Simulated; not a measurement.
# MoCl (sextet): PBE, BLYP, r2SCAN, B97M-V, PBE0, B3LYP over vertical spin and charge gaps, def2-QZVPP

How well do these functionals follow the top wave-function level for MoCl (sextet) over vertical spin and charge gaps?

Method: def2-QZVPP, all electrons in the functionals; program: unnamed code, Gaussian basis.

The runs, in order: PBE, BLYP, r2SCAN, B97M-V, PBE0, B3LYP, at charge 0, sextet; charge 0, quartet; charge 0, octet; charge 1, quintet; charge 1, septet.

## (1) What is computed

The geometry is a PBE0/def2-TZVP stationary point (not a proven minimum). No spin-orbit coupling is included. Elements past krypton take def2 core potentials.

2 atoms, charge 0, spin multiplicity 6.

Atoms are counted from 1 here; the program's logs count them from 0.

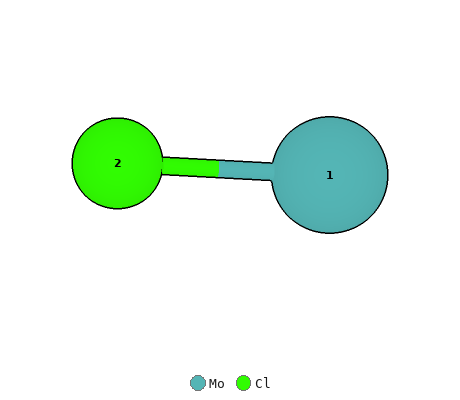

The geometry (molybdenum teal, chlorine green); atoms are numbered from 1 in the order of the file.

Geometry (Å):

```xyz
2
charge 0, multiplicity 6
Mo    0.0000    0.0000    0.0000
Cl    0.0000    0.0000    2.2806
```

No dispersion term is added; B97M-V holds VV10 nonlocal correlation. B3LYP takes the VWN-RPA correlation.

The geometry shown and the zero of energy belong to the point charge 0, sextet. The yardstick, UCCSD(T), and other wave-function levels (R restricted, U unrestricted, valence and pair active spaces) come from earlier runs.

## (2) PBE, charge 0, sextet

in.yaml reads:

```yaml
crystal:
  periodic: [false, false, false]
  atoms:
    - {symbol: Mo, position_ang: [0.000000, 0.000000, 0.000000]}
    - {symbol: Cl, position_ang: [0.000000, 0.000000, 2.280600]}
basis:
  gaussian: {orbitals: "def2-QZVPP.json"}
magnetization: {spin_polarized: true, initial_magnetization: 5}
hamiltonian: {xc: {name: PBE}}
output: {orbitals: {seedname: orbitals}}
```

Command:

```bash
> dft run in.yaml --threads 2 --pin off --events-out ev --progress --plain --max-ram 24576MiB --backend cuda --devices 0, --max-vram 18GiB
```

Log (excerpt; [...] marks lines left out):

```text
Functional definition: PBE
  name "PBE"
  cite "Perdew, Burke & Ernzerhof, Phys. Rev. Lett. 77, 3865 (1996) doi:10.1103/PhysRevLett.77.3865"
  parent pbe
[...]
714 factors; their error is unknown
[...]
mean field -14374.29223741 eV, -528.2454964796 hartree, gradient 2.9e-5 eV, S^2 8.762858; 6 other end points of the search recorded, 0 dependent functions left out
reference -14374.29228396 eV, -528.2454981904 hartree; 18, 13 occupied and 133, 138 virtual orbitals, 714 factors
Total energy: -14374.29228396 eV, -528.2454981904 hartree
```

Run time: 23 s. Hardware: 1 × H100 (card shared with other runs) with 2 threads of AMD EPYC 7R13, shared host; peak host memory 0.79 GiB.

From the report: ⟨S²⟩ of the determinant 8.763 (pure sextet: 8.75).

## (3) PBE, charge 0, quartet

in.yaml: that of step 2 with these lines changed.

```diff
@@ -7,3 +7,3 @@
   gaussian: {orbitals: "def2-QZVPP.json"}
-magnetization: {spin_polarized: true, initial_magnetization: 5}
+magnetization: {spin_polarized: true, initial_magnetization: 3}
 hamiltonian: {xc: {name: PBE}}
```

Same command.

Log (excerpt; [...] marks lines left out):

```text
Functional definition: PBE
  name "PBE"
  cite "Perdew, Burke & Ernzerhof, Phys. Rev. Lett. 77, 3865 (1996) doi:10.1103/PhysRevLett.77.3865"
  parent pbe
[...]
714 factors; their error is unknown
[...]
mean field -14373.21569196 eV, -528.2059341641 hartree, gradient 3.6e-6 eV, S^2 4.713189; 35 other end points of the search recorded, 0 dependent functions left out
reference -14373.21573365 eV, -528.2059356962 hartree; 17, 14 occupied and 134, 137 virtual orbitals, 714 factors
Total energy: -14373.21573365 eV, -528.2059356962 hartree
```

It took 71 s on 1 × H100 (card shared with other runs) with 2 threads of AMD EPYC 7R13, shared host; peak host memory 0.81 GiB.

From the report: ⟨S²⟩ of the determinant 4.713 (pure quartet: 3.75). The determinant of PBE (⟨S²⟩ 4.71) is far from a pure spin state, so its energy mixes those of several spin states; that is harmless only where they are near-degenerate.

From charge 0, sextet: +24.8 kcal/mol.

## (4) PBE, charge 0, octet

in.yaml: that of step 3 with these lines changed.

```diff
@@ -7,3 +7,3 @@
   gaussian: {orbitals: "def2-QZVPP.json"}
-magnetization: {spin_polarized: true, initial_magnetization: 3}
+magnetization: {spin_polarized: true, initial_magnetization: 7}
 hamiltonian: {xc: {name: PBE}}
```

Launched as before.

Log (excerpt; [...] marks lines left out):

```text
Functional definition: PBE
  name "PBE"
  cite "Perdew, Burke & Ernzerhof, Phys. Rev. Lett. 77, 3865 (1996) doi:10.1103/PhysRevLett.77.3865"
  parent pbe
[...]
714 factors; their error is unknown
[...]
mean field -14369.15282056 eV, -528.0566263940 hartree, gradient 4.7e-6 eV, S^2 15.754143; 11 other end points of the search recorded, 0 dependent functions left out
reference -14369.15286698 eV, -528.0566281000 hartree; 19, 12 occupied and 132, 139 virtual orbitals, 714 factors
Total energy: -14369.15286698 eV, -528.0566281000 hartree
```

Wall time 17 s (1 × H100 (card shared with other runs) with 2 threads of AMD EPYC 7R13, shared host); peak host memory 0.79 GiB.

From the report: ⟨S²⟩ of the determinant 15.754 (pure octet: 15.75).

From charge 0, sextet: +118.5 kcal/mol.

## (5) PBE, charge 1, quintet

in.yaml: that of step 4 with these lines changed.

```diff
@@ -7,3 +7,4 @@
   gaussian: {orbitals: "def2-QZVPP.json"}
-magnetization: {spin_polarized: true, initial_magnetization: 7}
+total_charge: 1
+magnetization: {spin_polarized: true, initial_magnetization: 4}
 hamiltonian: {xc: {name: PBE}}
```

Same command.

Log (excerpt; [...] marks lines left out):

```text
Functional definition: PBE
  name "PBE"
  cite "Perdew, Burke & Ernzerhof, Phys. Rev. Lett. 77, 3865 (1996) doi:10.1103/PhysRevLett.77.3865"
  parent pbe
[...]
714 factors; their error is unknown
[...]
mean field -14366.02685753 eV, -527.9417493715 hartree, gradient 1.7e-6 eV, S^2 6.047030; 19 other end points of the search recorded, 0 dependent functions left out
reference -14366.02689995 eV, -527.9417509304 hartree; 17, 13 occupied and 134, 138 virtual orbitals, 714 factors
Total energy: -14366.02689995 eV, -527.9417509304 hartree
```

Run time: 32 s. Hardware: 1 × H100 (card shared with other runs) with 2 threads of AMD EPYC 7R13, shared host; peak host memory 0.82 GiB.

From the report: ⟨S²⟩ of the determinant 6.047 (pure quintet: 6.00).

From charge 0, sextet: +190.6 kcal/mol.

## (6) PBE, charge 1, septet

in.yaml: that of step 5 with these lines changed.

```diff
@@ -8,3 +8,3 @@
 total_charge: 1
-magnetization: {spin_polarized: true, initial_magnetization: 4}
+magnetization: {spin_polarized: true, initial_magnetization: 6}
 hamiltonian: {xc: {name: PBE}}
```

Launched as before.

Log (excerpt; [...] marks lines left out):

```text
Functional definition: PBE
  name "PBE"
  cite "Perdew, Burke & Ernzerhof, Phys. Rev. Lett. 77, 3865 (1996) doi:10.1103/PhysRevLett.77.3865"
  parent pbe
[...]
714 factors; their error is unknown
[...]
mean field -14363.25239437 eV, -527.8397897308 hartree, gradient 1.7e-5 eV, S^2 12.006630; 7 other end points of the search recorded, 0 dependent functions left out
reference -14363.25243938 eV, -527.8397913849 hartree; 18, 12 occupied and 133, 139 virtual orbitals, 714 factors
Total energy: -14363.25243938 eV, -527.8397913849 hartree
```

Run time: 11 s. Hardware: 1 × H100 (card shared with other runs) with 2 threads of AMD EPYC 7R13, shared host; peak host memory 0.79 GiB.

From the report: ⟨S²⟩ of the determinant 12.007 (pure septet: 12.00).

From charge 0, sextet: +254.6 kcal/mol.

## (7) BLYP, charge 0, sextet

in.yaml reads:

```yaml
crystal:
  periodic: [false, false, false]
  atoms:
    - {symbol: Mo, position_ang: [0.000000, 0.000000, 0.000000]}
    - {symbol: Cl, position_ang: [0.000000, 0.000000, 2.280600]}
basis:
  gaussian: {orbitals: "def2-QZVPP.json"}
magnetization: {spin_polarized: true, initial_magnetization: 5}
hamiltonian: {xc: {name: BLYP}}
```

The command is unchanged.

Log (excerpt; [...] marks lines left out):

```text
Functional definition: BLYP
  name "BLYP"
  cite "Becke, Phys. Rev. A 38, 3098 (1988) doi:10.1103/PhysRevA.38.3098"
  cite "Lee, Yang & Parr, Phys. Rev. B 37, 785 (1988) doi:10.1103/PhysRevB.37.785"
[...]
714 factors; their error is unknown
[...]
mean field -14377.92463604 eV, -528.3789846672 hartree, gradient 5.0e-5 eV, S^2 8.757868; 6 other end points of the search recorded, 0 dependent functions left out
reference -14377.92489845 eV, -528.3789943105 hartree; 18, 13 occupied and 133, 138 virtual orbitals, 714 factors
Total energy: -14377.92489845 eV, -528.3789943105 hartree
```

Run time: 25 s. Hardware: 1 × H100 (card shared with other runs) with 2 threads of AMD EPYC 7R13, shared host; peak host memory 0.79 GiB.

From the report: ⟨S²⟩ of the determinant 8.758 (pure sextet: 8.75).

## (8) BLYP, charge 0, quartet

in.yaml: that of step 7 with these lines changed.

```diff
@@ -7,3 +7,3 @@
   gaussian: {orbitals: "def2-QZVPP.json"}
-magnetization: {spin_polarized: true, initial_magnetization: 5}
+magnetization: {spin_polarized: true, initial_magnetization: 3}
 hamiltonian: {xc: {name: BLYP}}
```

Same command.

Log (excerpt; [...] marks lines left out):

```text
Functional definition: BLYP
  name "BLYP"
  cite "Becke, Phys. Rev. A 38, 3098 (1988) doi:10.1103/PhysRevA.38.3098"
  cite "Lee, Yang & Parr, Phys. Rev. B 37, 785 (1988) doi:10.1103/PhysRevB.37.785"
[...]
714 factors; their error is unknown
[...]
mean field -14377.08401932 eV, -528.3480925723 hartree, gradient 8.5e-6 eV, S^2 4.690178; 18 other end points of the search recorded, 0 dependent functions left out
reference -14377.08427537 eV, -528.3481019820 hartree; 17, 14 occupied and 134, 137 virtual orbitals, 714 factors
Total energy: -14377.08427537 eV, -528.3481019820 hartree
```

Run time: 44 s. Hardware: 1 × H100 (card shared with other runs) with 2 threads of AMD EPYC 7R13, shared host; peak host memory 0.8 GiB.

From the report: ⟨S²⟩ of the determinant 4.690 (pure quartet: 3.75). The determinant of BLYP (⟨S²⟩ 4.69) is far from a pure spin state, so its energy mixes those of several spin states; that is harmless only where they are near-degenerate.

From charge 0, sextet: +19.4 kcal/mol.

## (9) BLYP, charge 0, octet

in.yaml: that of step 8 with these lines changed.

```diff
@@ -7,3 +7,3 @@
   gaussian: {orbitals: "def2-QZVPP.json"}
-magnetization: {spin_polarized: true, initial_magnetization: 3}
+magnetization: {spin_polarized: true, initial_magnetization: 7}
 hamiltonian: {xc: {name: BLYP}}
```

Same command.

Log (excerpt; [...] marks lines left out):

```text
Functional definition: BLYP
  name "BLYP"
  cite "Becke, Phys. Rev. A 38, 3098 (1988) doi:10.1103/PhysRevA.38.3098"
  cite "Lee, Yang & Parr, Phys. Rev. B 37, 785 (1988) doi:10.1103/PhysRevB.37.785"
[...]
714 factors; their error is unknown
[...]
mean field -14372.63786485 eV, -528.1846994095 hartree, gradient 6.1e-6 eV, S^2 15.753032; 11 other end points of the search recorded, 0 dependent functions left out
reference -14372.63812800 eV, -528.1847090800 hartree; 19, 12 occupied and 132, 139 virtual orbitals, 714 factors
Total energy: -14372.63812800 eV, -528.1847090800 hartree
```

Run time: 17 s. Hardware: 1 × H100 (card shared with other runs) with 2 threads of AMD EPYC 7R13, shared host; peak host memory 0.79 GiB.

From the report: ⟨S²⟩ of the determinant 15.753 (pure octet: 15.75).

From charge 0, sextet: +121.9 kcal/mol.

## (10) BLYP, charge 1, quintet

in.yaml: that of step 9 with these lines changed.

```diff
@@ -7,3 +7,4 @@
   gaussian: {orbitals: "def2-QZVPP.json"}
-magnetization: {spin_polarized: true, initial_magnetization: 7}
+total_charge: 1
+magnetization: {spin_polarized: true, initial_magnetization: 4}
 hamiltonian: {xc: {name: BLYP}}
```

Launched as before.

Log (excerpt; [...] marks lines left out):

```text
Functional definition: BLYP
  name "BLYP"
  cite "Becke, Phys. Rev. A 38, 3098 (1988) doi:10.1103/PhysRevA.38.3098"
  cite "Lee, Yang & Parr, Phys. Rev. B 37, 785 (1988) doi:10.1103/PhysRevB.37.785"
[...]
714 factors; their error is unknown
[...]
mean field -14369.90330989 eV, -528.0842063682 hartree, gradient 3.1e-6 eV, S^2 6.029627; 19 other end points of the search recorded, 0 dependent functions left out
reference -14369.90358349 eV, -528.0842164228 hartree; 17, 13 occupied and 134, 138 virtual orbitals, 714 factors
Total energy: -14369.90358349 eV, -528.0842164228 hartree
```

It took 28 s on 1 × H100 (card shared with other runs) with 2 threads of AMD EPYC 7R13, shared host; peak host memory 0.81 GiB.

From the report: ⟨S²⟩ of the determinant 6.030 (pure quintet: 6.00).

From charge 0, sextet: +185.0 kcal/mol.

## (11) BLYP, charge 1, septet

in.yaml: that of step 10 with these lines changed.

```diff
@@ -8,3 +8,3 @@
 total_charge: 1
-magnetization: {spin_polarized: true, initial_magnetization: 4}
+magnetization: {spin_polarized: true, initial_magnetization: 6}
 hamiltonian: {xc: {name: BLYP}}
```

Same command.

Log (excerpt; [...] marks lines left out):

```text
Functional definition: BLYP
  name "BLYP"
  cite "Becke, Phys. Rev. A 38, 3098 (1988) doi:10.1103/PhysRevA.38.3098"
  cite "Lee, Yang & Parr, Phys. Rev. B 37, 785 (1988) doi:10.1103/PhysRevB.37.785"
[...]
714 factors; their error is unknown
[...]
mean field -14366.96476847 eV, -527.9762169629 hartree, gradient 1.7e-5 eV, S^2 12.004415; 7 other end points of the search recorded, 0 dependent functions left out
reference -14366.96504095 eV, -527.9762269761 hartree; 18, 12 occupied and 133, 139 virtual orbitals, 714 factors
Total energy: -14366.96504095 eV, -527.9762269761 hartree
```

It took 9 s on 1 × H100 (card shared with other runs) with 2 threads of AMD EPYC 7R13, shared host; peak host memory 0.79 GiB.

From the report: ⟨S²⟩ of the determinant 12.004 (pure septet: 12.00).

From charge 0, sextet: +252.7 kcal/mol.

## (12) r2SCAN, charge 0, sextet

in.yaml reads:

```yaml
crystal:
  periodic: [false, false, false]
  atoms:
    - {symbol: Mo, position_ang: [0.000000, 0.000000, 0.000000]}
    - {symbol: Cl, position_ang: [0.000000, 0.000000, 2.280600]}
basis:
  gaussian: {orbitals: "def2-QZVPP.json"}
magnetization: {spin_polarized: true, initial_magnetization: 5}
hamiltonian: {xc: {name: r2SCAN}}
```

Launched as before.

Log (excerpt; [...] marks lines left out):

```text
Functional definition: r2SCAN
  name "r2SCAN"
  cite "Furness, Kaplan, Ning, Perdew & Sun, J. Phys. Chem. Lett. 11, 8208 (2020) doi:10.1021/acs.jpclett.0c02405"
  cite "Furness, Kaplan, Ning, Perdew & Sun, J. Phys. Chem. Lett. 11, 9248 (2020) doi:10.1021/acs.jpclett.0c03077"
  parent r2scan
[...]
714 factors; their error is unknown
[...]
mean field -14379.22832044 eV, -528.4268941851 hartree, gradient 5.7e-5 eV, S^2 8.768963; 1 other end points of the search recorded, 0 dependent functions left out
reference -14379.22833920 eV, -528.4268948747 hartree; 18, 13 occupied and 133, 138 virtual orbitals, 714 factors
Total energy: -14379.22833920 eV, -528.4268948747 hartree
```

Wall time 13 s (1 × H100 (card shared with other runs) with 2 threads of AMD EPYC 7R13, shared host); peak host memory 0.82 GiB.

From the report: ⟨S²⟩ of the determinant 8.769 (pure sextet: 8.75).

## (13) r2SCAN, charge 0, quartet

in.yaml: that of step 12 with these lines changed.

```diff
@@ -7,3 +7,3 @@
   gaussian: {orbitals: "def2-QZVPP.json"}
-magnetization: {spin_polarized: true, initial_magnetization: 5}
+magnetization: {spin_polarized: true, initial_magnetization: 3}
 hamiltonian: {xc: {name: r2SCAN}}
```

Same command.

Log (excerpt; [...] marks lines left out):

```text
Functional definition: r2SCAN
  name "r2SCAN"
  cite "Furness, Kaplan, Ning, Perdew & Sun, J. Phys. Chem. Lett. 11, 8208 (2020) doi:10.1021/acs.jpclett.0c02405"
  cite "Furness, Kaplan, Ning, Perdew & Sun, J. Phys. Chem. Lett. 11, 9248 (2020) doi:10.1021/acs.jpclett.0c03077"
  parent r2scan
[...]
714 factors; their error is unknown
[...]
mean field -14378.01776667 eV, -528.3824071546 hartree, gradient 2.1e-6 eV, S^2 4.732110; 13 other end points of the search recorded, 0 dependent functions left out
reference -14378.01778754 eV, -528.3824079217 hartree; 17, 14 occupied and 134, 137 virtual orbitals, 714 factors
Total energy: -14378.01778754 eV, -528.3824079217 hartree
```

Wall time 23 s (1 × H100 (card shared with other runs) with 2 threads of AMD EPYC 7R13, shared host); peak host memory 0.84 GiB.

From the report: ⟨S²⟩ of the determinant 4.732 (pure quartet: 3.75). The determinant of r2SCAN (⟨S²⟩ 4.73) is far from a pure spin state, so its energy mixes those of several spin states; that is harmless only where they are near-degenerate.

From charge 0, sextet: +27.9 kcal/mol.

## (14) r2SCAN, charge 0, octet

in.yaml: that of step 13 with these lines changed.

```diff
@@ -7,3 +7,3 @@
   gaussian: {orbitals: "def2-QZVPP.json"}
-magnetization: {spin_polarized: true, initial_magnetization: 3}
+magnetization: {spin_polarized: true, initial_magnetization: 7}
 hamiltonian: {xc: {name: r2SCAN}}
```

The command is unchanged.

Log (excerpt; [...] marks lines left out):

```text
Functional definition: r2SCAN
  name "r2SCAN"
  cite "Furness, Kaplan, Ning, Perdew & Sun, J. Phys. Chem. Lett. 11, 8208 (2020) doi:10.1021/acs.jpclett.0c02405"
  cite "Furness, Kaplan, Ning, Perdew & Sun, J. Phys. Chem. Lett. 11, 9248 (2020) doi:10.1021/acs.jpclett.0c03077"
  parent r2scan
[...]
714 factors; their error is unknown
[...]
mean field -14374.18109569 eV, -528.2414120967 hartree, gradient 1.7e-5 eV, S^2 15.757980; 6 other end points of the search recorded, 0 dependent functions left out
reference -14374.18111961 eV, -528.2414129757 hartree; 19, 12 occupied and 132, 139 virtual orbitals, 714 factors
Total energy: -14374.18111961 eV, -528.2414129757 hartree
```

It took 16 s on 1 × H100 (card shared with other runs) with 2 threads of AMD EPYC 7R13, shared host; peak host memory 0.83 GiB.

From the report: ⟨S²⟩ of the determinant 15.758 (pure octet: 15.75).

From charge 0, sextet: +116.4 kcal/mol.

## (15) r2SCAN, charge 1, quintet

in.yaml: that of step 14 with these lines changed.

```diff
@@ -7,3 +7,4 @@
   gaussian: {orbitals: "def2-QZVPP.json"}
-magnetization: {spin_polarized: true, initial_magnetization: 7}
+total_charge: 1
+magnetization: {spin_polarized: true, initial_magnetization: 4}
 hamiltonian: {xc: {name: r2SCAN}}
```

Same command.

Log (excerpt; [...] marks lines left out):

```text
Functional definition: r2SCAN
  name "r2SCAN"
  cite "Furness, Kaplan, Ning, Perdew & Sun, J. Phys. Chem. Lett. 11, 8208 (2020) doi:10.1021/acs.jpclett.0c02405"
  cite "Furness, Kaplan, Ning, Perdew & Sun, J. Phys. Chem. Lett. 11, 9248 (2020) doi:10.1021/acs.jpclett.0c03077"
  parent r2scan
[...]
714 factors; their error is unknown
[...]
mean field -14370.80049643 eV, -528.1171773653 hartree, gradient 2.8e-6 eV, S^2 6.094763; 16 other end points of the search recorded, 0 dependent functions left out
reference -14370.80051419 eV, -528.1171780180 hartree; 17, 13 occupied and 134, 138 virtual orbitals, 714 factors
Total energy: -14370.80051419 eV, -528.1171780180 hartree
```

Wall time 40 s (1 × H100 (card shared with other runs) with 2 threads of AMD EPYC 7R13, shared host); peak host memory 0.85 GiB.

From the report: ⟨S²⟩ of the determinant 6.095 (pure quintet: 6.00).

From charge 0, sextet: +194.4 kcal/mol.

## (16) r2SCAN, charge 1, septet

in.yaml: that of step 15 with these lines changed.

```diff
@@ -8,3 +8,3 @@
 total_charge: 1
-magnetization: {spin_polarized: true, initial_magnetization: 4}
+magnetization: {spin_polarized: true, initial_magnetization: 6}
 hamiltonian: {xc: {name: r2SCAN}}
```

Launched as before.

Log (excerpt; [...] marks lines left out):

```text
Functional definition: r2SCAN
  name "r2SCAN"
  cite "Furness, Kaplan, Ning, Perdew & Sun, J. Phys. Chem. Lett. 11, 8208 (2020) doi:10.1021/acs.jpclett.0c02405"
  cite "Furness, Kaplan, Ning, Perdew & Sun, J. Phys. Chem. Lett. 11, 9248 (2020) doi:10.1021/acs.jpclett.0c03077"
  parent r2scan
[...]
714 factors; their error is unknown
[...]
mean field -14368.25589897 eV, -528.0236651335 hartree, gradient 1.2e-5 eV, S^2 12.011876; 2 other end points of the search recorded, 0 dependent functions left out
reference -14368.25591602 eV, -528.0236657602 hartree; 18, 12 occupied and 133, 139 virtual orbitals, 714 factors
Total energy: -14368.25591602 eV, -528.0236657602 hartree
```

Wall time 9 s (1 × H100 (card shared with other runs) with 2 threads of AMD EPYC 7R13, shared host); peak host memory 0.82 GiB.

From the report: ⟨S²⟩ of the determinant 12.012 (pure septet: 12.00).

From charge 0, sextet: +253.0 kcal/mol.

## (17) B97M-V, charge 0, sextet

in.yaml reads:

```yaml
crystal:
  periodic: [false, false, false]
  atoms:
    - {symbol: Mo, position_ang: [0.000000, 0.000000, 0.000000]}
    - {symbol: Cl, position_ang: [0.000000, 0.000000, 2.280600]}
basis:
  gaussian: {orbitals: "def2-QZVPP.json"}
magnetization: {spin_polarized: true, initial_magnetization: 5}
hamiltonian: {xc: {name: B97M-V}}
```

Launched as before.

Log (excerpt; [...] marks lines left out):

```text
Functional definition: B97M-V
  name "B97M-V"
  cite "Mardirossian & Head-Gordon, J. Chem. Phys. 142, 074111 (2015) doi:10.1063/1.4907719"
  cite "Becke, J. Chem. Phys. 107, 8554 (1997) doi:10.1063/1.475007"
  cite "Vydrov & Van Voorhis, J. Chem. Phys. 133, 244103 (2010) doi:10.1063/1.3521275"
  # Of w^i u^j: cxij and so on, Table III.
[...]
  gx(w, u) = cx00 + cx01*u + cx02*u^2 + (cx10 + cx11*u)*w
[...]
  gos(w, u) = cos00 + cos01*u + cos03*u^3 + cos10*w + cos32*w^3*u^2
[...]
      + integral(e_c_pw_mod_opposite_spin*gos(b97_w_opposite, b97_u_opposite)) + vv10(b, c)
714 factors; their error is unknown
[...]
mean field -14375.85642804 eV, -528.3029794251 hartree, gradient 3.7e-5 eV, S^2 8.769039; 7 other end points of the search recorded, 0 dependent functions left out
reference -14375.85649517 eV, -528.3029818920 hartree; 18, 13 occupied and 133, 138 virtual orbitals, 714 factors
Total energy: -14375.85649517 eV, -528.3029818920 hartree
```

It took 20 s on 1 × H100 (card shared with other runs) with 2 threads of AMD EPYC 7R13, shared host; peak host memory 0.93 GiB.

From the report: ⟨S²⟩ of the determinant 8.769 (pure sextet: 8.75).

(Part 1 of 2 ends here.)
